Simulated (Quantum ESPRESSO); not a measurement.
# Valence band of 1H-MoTe₂ monolayer at several photon energies

1H-MoTe₂ monolayer, a = 3.560 Å in the plane. Computed with LDA in Quantum ESPRESSO (a plane-wave cutoff of 544 eV and 12 × 12 × 1 k-points). Each shell's density of states is weighted with its atomic cross section and its angular factor (linearly polarised light, analyser at 0°) and broadened (Gaussian of 0.35 eV, Lorentzian of 0.05 eV). Atoms further below the surface count less.

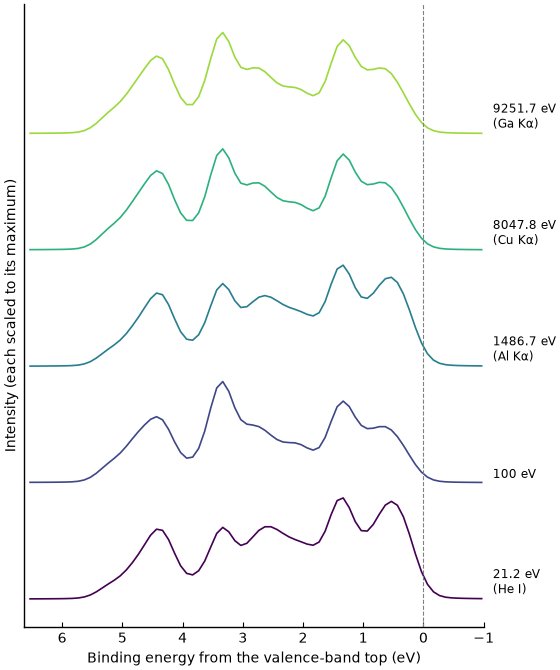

Shares of the plotted intensity:

| photon energy | Te 5p (%) | Mo 4d (%) | Te 5s (%) |
| --- | --- | --- | --- |
| 21.2 eV (He I) | 48 | 52 | 0 |
| 100 eV | 63 | 9 | 22 |
| 1486.7 eV (Al Kα) | 54 | 40 | 4 |
| 8047.8 eV (Cu Kα) | 79 | 6 | 12 |
| 9251.7 eV (Ga Kα) | 79 | 5 | 13 |

Te 5p gives 48 % of the plotted intensity at 21.2 eV and 79 % at 9251.7 eV. The share of Mo 4d dips to 9 % at 100 eV, near the Cooper minimum of this shell. Another strong line lies outside the plot: Te 5s at 10.6 eV (with 100, 1486.7, 8047.8 and 9251.7 eV photons).

Measured spectra hold satellites and a background too, and their peaks are shifted by self-energy effects. Spin–orbit coupling is left out; with Te it would split and shift some states.

Wall times in the study that this comes from, which may hold more runs than are used here (LDA, Te2Mo, 3 atoms, k-mesh 12×12×1, cutoff 544.2 eV), all on 8 MPI ranks of Arm Neoverse V2, shared host:

| program | run | wall time |
| --- | --- | --- |
| Quantum ESPRESSO's pw.x | SCF | 13 s |
| Quantum ESPRESSO's projwfc.x | projections | 0.88 s |

Each time is that of one step. Some steps read the files of earlier runs, which need not all be listed here.

[This study's Quantum ESPRESSO runs used version 7.5.]
